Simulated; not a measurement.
**Geometry relaxation, with input and output: Ti (part 1 of 2)**

The run: geometry relaxation of Ti (Cmcm, 4 atoms in the cell). Method and program: DFT PBE, scalar-relativistic, plane waves, PAW, no spin polarisation.

The structure derives from an entry of the Crystallography Open Database. It belongs to a series of runs on one base structure; here: film's bulk on the substrate's plane, third vector and atoms relaxed. Figures and captions count atoms from 1; the log counts them from 0 in places.

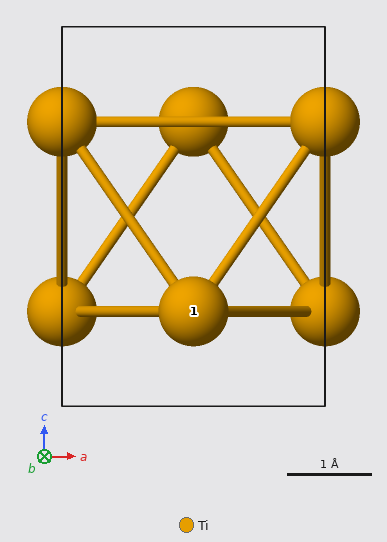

Figure 1. The input geometry (ball-and-stick view of the cell of the calculation, along the b axis; atoms are numbered from 1 in the order of the input). Near neighbours in the crystal (not all of them lie inside the picture): Ti has 12 Ti at 2.81 to 3.13 Å.

Input file
```yaml
crystal:
  lattice:
    - [3.1302395627, 0.0, 0.0]
    - [0.0, 5.0179796555, 0.0]
    - [0.0, 0.0, 4.5157308895]
  atoms:
    - { symbol: Ti, position: [0.5, 0.1666666667, 0.25] }
    - { symbol: Ti, position: [0.0, 0.6666666667, 0.25] }
    - { symbol: Ti, position: [0.0, 0.3333333333, 0.75] }
    - { symbol: Ti, position: [0.5, 0.8333333333, 0.75] }
basis:
  ecutwfc: 420
kpoints:
  mp_grid: { grid: [11, 7, 8] }
hamiltonian:
  xc: pbe
scf:
  occupations: { method: gaussian, width: 0.1 }
output:
  forces: true
  stress: true
  eigenvalues: true
relax:
  adjacent_minimum: "off"
  f_tol: 0.01
  max_steps: 50
  cell: { fix: [a, b, gamma], stress_tol: 0.1 }
```

Command:
```bash
dft run input.yaml --threads 4 --pin off --max-ram 10240MiB --backend cpu --events-out ev --progress --plain --runs-dir out
```

What the program printed
```
Engine: dft, x86_64-unknown-linux-gnu
Pseudopotentials: kind: paw
Pseudopotential: Ti, paw, valence charge 12, recommended cutoff 420 eV (normal), Ti.paw
Functional definition: PBE
  parameter kappa = 0.804
  parameter beta = 0.06672455060314922
  exchange = pbe_x(kappa = kappa, mu = beta*pi^2/3)
  correlation = pbe_c(beta = beta)
Crystal: 4 atoms, lattice volume = 70.931 Å³
Basis set: ecut = 420 eV, 1397 PW (Γ), exchange–correlation on 48×72×64 points (8 copies of the dense FFT grid, shifted against one another)
Bands: 29, of which v1, the nominal top of the filled ones, is band 24 counted from 1 (23 counted from 0)
Symmetry: 16 space group operations
Space group: Cmcm (ITA 63), of the structure as read, at distance tolerance 4.1e-5 Å
k-points: 120 of 616
Non-local potential: Ti, projectors of the file, l = 0: 3, l = 1: 2, l = 2: 3, l = 3: 1
PAW form: soft (Blöchl's): semilocal exchange-correlation on the pseudo side does not see the compensation charge
PAW one-centre angular grid: Ti, 590 points (default); XC on 64 Gauss nodes
Initial density: superposition of atomic densities (neutral atoms: chi_scale 0, normalization atom), corrected by the library's trained network
Initial wavefunctions: pseudopotential atomic-orbital guess
Functional: x = pbe(κ = 0.804, μ = 0.2195149727645171), c = pbe(β = 0.06672455060314922)
SCF iter   1: F=—  HF=-9998.564559 eV  |F-HF|=—  |Δ(HF+E_count)|=         —  Δρ=5.40e-3  dr2=1.15e-2  ethr=1.77e-3  ⟨swp⟩=4.2  Hψ=13263  notcnv=0
preconditioner: auto → Kerker (q_TF=auto, 2.556 Å⁻¹)  [metal: Δε(μ)=0.011 eV  Ē_g=2.358 eV  σ=0.100 eV  W_gap=0.06  n_scr=20 (ndim 8)  ℏωp=17.6 eV  f_vac=0.000  D(μ)=5.12/eV (n_scr^D=54)]
SCF iter   2: F=—  HF=-9998.561724 eV  |F-HF|=—  |Δ(HF+E_count)|=   2.83e-3  Δρ=2.56e-3  dr2=3.01e-3  ethr=2.40e-5  ⟨swp⟩=1.4  Hψ=4594  notcnv=0
SCF iter   3: F=—  HF=-9998.561640 eV  |F-HF|=—  |Δ(HF+E_count)|=   8.38e-5  Δρ=5.31e-4  dr2=1.55e-4  ethr=6.28e-6  ⟨swp⟩=2.1  Hψ=4694  notcnv=0
SCF iter   4: F=—  HF=-9998.561650 eV  |F-HF|=—  |Δ(HF+E_count)|=   1.03e-5  Δρ=9.97e-5  dr2=7.23e-6  ethr=3.23e-7  ⟨swp⟩=2.6  Hψ=5445  notcnv=0
SCF iter   5: F=—  HF=-9998.561488 eV  |F-HF|=—  |Δ(HF+E_count)|=   1.63e-4  Δρ=3.27e-5  dr2=5.26e-7  ethr=1.51e-8  ⟨swp⟩=2.8  Hψ=6554  notcnv=0
SCF iter   6: F=-9998.561488 eV  HF=-9998.561488 eV  |F-HF|=2.22e-9  |Δ(HF+E_count)|=   5.40e-8  Δρ=6.98e-6  dr2=2.18e-8  ethr=2.08e-10  ⟨swp⟩=6.0  Hψ=13139  notcnv=0
SCF 1 converged in 6 iterations: F = -9998.561488 eV  dr2 = 2.18e-8
  greatest PAW one-centre occupation: 0.999 electrons in one spin orbital (limit 2), on the Ti atom at site 3 (counted from 0), in its partial waves of l = 0
relax step   1: F+E_penalty+E_count = -9998.56148758 eV  Δ(F+E_penalty+E_count) = +0.000e0 eV  max|allowed force component| = 2.739e-1 eV/Å  Δτ_max = 0.0000 Å  P = -1.843 GPa  Ω = 70.931 Å³  fix = [a, b, gamma]  reactions: a -6.540, b +0.067 GPa  (6 SCF iters, dr2 threshold 1.00e-7 eV, accepted)
Crystal: 4 atoms, lattice volume = 71.138 Å³
Initial density: handed on by an earlier stage of this run
Initial wavefunctions: those handed on with the density
iter 1 solved again at ethr=3.65e-5 eV; its pass at ethr=3.10e-3 eV (dr2=1.75e-2 eV) is discarded
SCF iter   1: F=—  HF=-9998.602868 eV  |F-HF|=—  |Δ(HF+E_count)|=         —  Δρ=6.13e-3  dr2=1.76e-2  ethr=3.65e-5  ⟨swp⟩=1.4  Hψ=18347  notcnv=0
preconditioner: auto → Kerker (q_TF=auto, 2.555 Å⁻¹)  [metal: Δε(μ)=0.011 eV  Ē_g=2.336 eV  σ=0.100 eV  W_gap=0.06  n_scr=20 (ndim 8)  ℏωp=17.6 eV  f_vac=0.000  D(μ)=5.08/eV (n_scr^D=54)]
SCF iter   2: F=—  HF=-9998.598730 eV  |F-HF|=—  |Δ(HF+E_count)|=   4.14e-3  Δρ=3.22e-3  dr2=5.43e-3  ethr=3.65e-5  ⟨swp⟩=2.0  Hψ=5765  notcnv=0
SCF iter   3: F=—  HF=-9998.597587 eV  |F-HF|=—  |Δ(HF+E_count)|=   1.14e-3  Δρ=6.26e-4  dr2=2.76e-4  ethr=1.13e-5  ⟨swp⟩=2.6  Hψ=5807  notcnv=0
SCF iter   4: F=—  HF=-9998.597556 eV  |F-HF|=—  |Δ(HF+E_count)|=   3.06e-5  Δρ=1.25e-4  dr2=5.61e-6  ethr=5.75e-7  ⟨swp⟩=2.5  Hψ=5859  notcnv=0
iter 5 did not close the SCF: its close was put off for the readings that it lacked (scf_convergence_deferred on its scf_iter line)
SCF iter   5: F=-9998.597557 eV  HF=-9998.597557 eV  |F-HF|=2.19e-7  |Δ(HF+E_count)|=   6.83e-7  Δρ=2.40e-5  dr2=2.85e-7  ethr=1.17e-8  ⟨swp⟩=3.0  Hψ=6517  notcnv=0
SCF iter   6: F=-9998.597557 eV  HF=-9998.597557 eV  |F-HF|=4.84e-9  |Δ(HF+E_count)|=   7.27e-8  Δρ=6.05e-6  dr2=1.33e-8  ethr=5.93e-10  ⟨swp⟩=2.7  Hψ=13489  notcnv=0
the search or the solves at the SCF's close seem to have found levels that the self-consistency loop had missed (the run counts 2). By its estimate they hold under 1e-12 electrons; where the run keeps them, the occupations were computed again with them
SCF 2 converged in 6 iterations: F = -9998.597557 eV  dr2 = 1.33e-8
relax step   2: F+E_penalty+E_count = -9998.59755688 eV  Δ(F+E_penalty+E_count) = -3.607e-2 eV  max|allowed force component| = 5.786e-2 eV/Å  Δτ_max = 0.0826 Å  P = -2.377 GPa  Ω = 71.138 Å³  energy of the carried Pulay correction = -1.793e-5 eV  fix = [a, b, gamma]  reactions: a -4.336, b -2.378 GPa  (6 SCF iters, dr2 threshold 4.00e-7 eV, accepted)
Crystal: 4 atoms, lattice volume = 70.949 Å³
iter 1 solved again at ethr=1.64e-6 eV; its pass at ethr=3.10e-3 eV (dr2=7.87e-4 eV) is discarded
SCF iter   1: F=—  HF=-9998.599441 eV  |F-HF|=—  |Δ(HF+E_count)|=         —  Δρ=1.39e-3  dr2=8.91e-4  ethr=1.64e-6  ⟨swp⟩=2.4  Hψ=19342  notcnv=0
preconditioner: auto → Kerker (q_TF=auto, 2.556 Å⁻¹)  [metal: Δε(μ)=0.004 eV  Ē_g=2.340 eV  σ=0.100 eV  W_gap=0.02  n_scr=20 (ndim 8)  ℏωp=17.6 eV  f_vac=0.000  D(μ)=5.15/eV (n_scr^D=54)]
SCF iter   2: F=—  HF=-9998.599229 eV  |F-HF|=—  |Δ(HF+E_count)|=   2.12e-4  Δρ=7.32e-4  dr2=2.74e-4  ethr=1.64e-6  ⟨swp⟩=2.4  Hψ=5754  notcnv=0
SCF iter   3: F=—  HF=-9998.599184 eV  |F-HF|=—  |Δ(HF+E_count)|=   4.51e-5  Δρ=1.42e-4  dr2=1.41e-5  ethr=5.72e-7  ⟨swp⟩=2.7  Hψ=5980  notcnv=0
iter 4 did not close the SCF: its close was put off for the readings that it lacked (scf_convergence_deferred on its scf_iter line)
SCF iter   4: F=-9998.599183 eV  HF=-9998.599183 eV  |F-HF|=9.78e-9  |Δ(HF+E_count)|=   1.56e-6  Δρ=2.78e-5  dr2=2.75e-7  ethr=2.95e-8  ⟨swp⟩=2.4  Hψ=5960  notcnv=0
iter 5 did not close the SCF: its close was put off for the readings that it lacked (scf_convergence_deferred on its scf_iter line)
SCF iter   5: F=-9998.599183 eV  HF=-9998.599183 eV  |F-HF|=4.36e-9  |Δ(HF+E_count)|=   3.04e-8  Δρ=4.44e-6  dr2=8.27e-9  ethr=5.72e-10  ⟨swp⟩=2.6  Hψ=5379  notcnv=0
SCF iter   6: F=-9998.599183 eV  HF=-9998.599183 eV  |F-HF|=7.09e-11  |Δ(HF+E_count)|=   1.21e-9  Δρ=1.23e-6  dr2=7.00e-10  ethr=1.72e-11  ⟨swp⟩=1.6  Hψ=10498  notcnv=0
SCF 3 converged in 6 iterations: F = -9998.599183 eV  dr2 = 7.00e-10
relax step   3: F+E_penalty+E_count = -9998.59918258 eV  Δ(F+E_penalty+E_count) = -1.626e-3 eV  max|allowed force component| = 1.920e-2 eV/Å  Δτ_max = 0.0187 Å  P = -2.038 GPa  Ω = 70.949 Å³  energy of the carried Pulay correction = -1.619e-6 eV  fix = [a, b, gamma]  reactions: a -4.519, b -1.757 GPa  (6 SCF iters, dr2 threshold 4.00e-7 eV, accepted)
Crystal: 4 atoms, lattice volume = 71.003 Å³
iter 1 solved again at ethr=9.82e-8 eV; its pass at ethr=3.10e-3 eV (dr2=4.71e-5 eV) is discarded
SCF iter   1: F=—  HF=-9998.599380 eV  |F-HF|=—  |Δ(HF+E_count)|=         —  Δρ=3.46e-4  dr2=5.51e-5  ethr=9.82e-8  ⟨swp⟩=2.7  Hψ=18883  notcnv=0
preconditioner: auto → Kerker (q_TF=auto, 2.556 Å⁻¹)  [metal: Δε(μ)=0.003 eV  Ē_g=2.338 eV  σ=0.100 eV  W_gap=0.02  n_scr=20 (ndim 8)  ℏωp=17.6 eV  f_vac=0.000  D(μ)=5.13/eV (n_scr^D=54)]
SCF iter   2: F=—  HF=-9998.599384 eV  |F-HF|=—  |Δ(HF+E_count)|=   4.64e-6  Δρ=1.82e-4  dr2=1.70e-5  ethr=9.82e-8  ⟨swp⟩=2.5  Hψ=5580  notcnv=0
SCF iter   3: F=—  HF=-9998.599381 eV  |F-HF|=—  |Δ(HF+E_count)|=   3.65e-6  Δρ=3.54e-5  dr2=8.86e-7  ethr=3.55e-8  ⟨swp⟩=2.8  Hψ=6004  notcnv=0
iter 4 did not close the SCF: its close was put off for the readings that it lacked (scf_convergence_deferred on its scf_iter line)
SCF iter   4: F=-9998.599381 eV  HF=-9998.599381 eV  |F-HF|=9.80e-10  |Δ(HF+E_count)|=   1.05e-7  Δρ=7.05e-6  dr2=1.72e-8  ethr=1.85e-9  ⟨swp⟩=2.7  Hψ=5906  notcnv=0
iter 5 did not close the SCF: its close was put off for the readings that it lacked (scf_convergence_deferred on its scf_iter line)
SCF iter   5: F=-9998.599381 eV  HF=-9998.599381 eV  |F-HF|=1.89e-10  |Δ(HF+E_count)|=   1.94e-9  Δρ=1.02e-6  dr2=4.24e-10  ethr=3.57e-11  ⟨swp⟩=2.6  Hψ=5781  notcnv=0
SCF iter   6: F=-9998.599381 eV  HF=-9998.599381 eV  |F-HF|=5.46e-12  |Δ(HF+E_count)|=  3.82e-11  Δρ=2.95e-7  dr2=4.18e-11  ethr=1.00e-12  ⟨swp⟩=1.1  Hψ=10149  notcnv=0
SCF 4 converged in 6 iterations: F = -9998.599381 eV  dr2 = 4.18e-11
relax step   4: F+E_penalty+E_count = -9998.59938071 eV  Δ(F+E_penalty+E_count) = -1.981e-4 eV  max|allowed force component| = 2.075e-4 eV/Å  Δτ_max = 0.0046 Å  P = -2.132 GPa  Ω = 71.003 Å³  energy of the carried Pulay correction = -6.256e-6 eV  fix = [a, b, gamma]  reactions: a -4.477, b -1.919 GPa  (6 SCF iters, dr2 threshold 6.48e-8 eV, accepted)
Initial wavefunctions: pseudopotential atomic-orbital guess (no wavefunctions were taken with the density)
iter 1 solved again at ethr=4.75e-8 eV; its pass at ethr=3.10e-3 eV (dr2=2.28e-5 eV) is discarded
SCF iter   1: F=—  HF=-9998.599364 eV  |F-HF|=—  |Δ(HF+E_count)|=         —  Δρ=5.65e-5  dr2=4.69e-8  ethr=4.75e-8  ⟨swp⟩=3.0  Hψ=21729  notcnv=0
SCF iter   2: F=—  HF=-9998.599386 eV  |F-HF|=—  |Δ(HF+E_count)|=   2.15e-5  Δρ=2.87e-5  dr2=1.21e-8  ethr=9.77e-11  ⟨swp⟩=2.9  Hψ=6555  notcnv=0
iter 3 did not close the SCF: its close was put off for the readings that it lacked (scf_convergence_deferred on its scf_iter line)
SCF iter   3: F=-9998.599387 eV  HF=-9998.599387 eV  |F-HF|=4.73e-11  |Δ(HF+E_count)|=   1.29e-6  Δρ=4.24e-7  dr2=3.61e-11  ethr=2.51e-11  ⟨swp⟩=1.0  Hψ=3480  notcnv=0
iter 4 did not close the SCF: its close was put off for the readings that it lacked (scf_convergence_deferred on its scf_iter line)
SCF iter   4: F=-9998.599387 eV  HF=-9998.599387 eV  |F-HF|=1.82e-12  |Δ(HF+E_count)|=  5.82e-11  Δρ=1.62e-7  dr2=6.64e-12  ethr=1.00e-12  ⟨swp⟩=1.0  Hψ=3480  notcnv=0
iter 5 did not close the SCF: its close was put off for the readings that it lacked (scf_convergence_deferred on its scf_iter line)
SCF iter   5: F=-9998.599387 eV  HF=-9998.599387 eV  |F-HF|=0.00e0  |Δ(HF+E_count)|=  7.28e-12  Δρ=4.85e-8  dr2=7.54e-13  ethr=1.00e-12  ⟨swp⟩=1.0  Hψ=3480  notcnv=0
iter 6 did not close the SCF: its close was put off for the readings that it lacked (scf_convergence_deferred on its scf_iter line)
SCF iter   6: F=-9998.599387 eV  HF=-9998.599387 eV  |F-HF|=0.00e0  |Δ(HF+E_count)|=  1.82e-12  Δρ=4.20e-9  dr2=1.25e-14  ethr=1.00e-12  ⟨swp⟩=1.0  Hψ=3480  notcnv=0
SCF iter   7: F=-9998.599387 eV  HF=-9998.599387 eV  |F-HF|=3.64e-12  |Δ(HF+E_count)|=  1.82e-12  Δρ=1.17e-9  dr2=4.71e-16  ethr=1.00e-12  ⟨swp⟩=1.0  Hψ=7444  notcnv=0
SCF 5 converged in 7 iterations: F = -9998.599387 eV  dr2 = 4.71e-16
relax step   5: F+E_penalty+E_count = -9998.59938698 eV  Δ(F+E_penalty+E_count) = -6.267e-6 eV  max|allowed force component| = 2.081e-4 eV/Å  Δτ_max = 0.0000 Å  P = -2.132 GPa  Ω = 71.003 Å³  fix = [a, b, gamma]  reactions: a -4.478, b -1.919 GPa  stress off target by 5.61e-4 GPa on what of the cell is left free  SCF on the basis re-selected at this cell (its energy is not comparable with the rows above)  (7 SCF iters)
```

Cost: the PBE cell relaxation behind this (4 atoms in its input) took 21 s on 4 threads of Intel Xeon at 2.7 GHz, with a peak memory of 0.57 GiB. The host was shared, so the time is rough. The program was a development build.
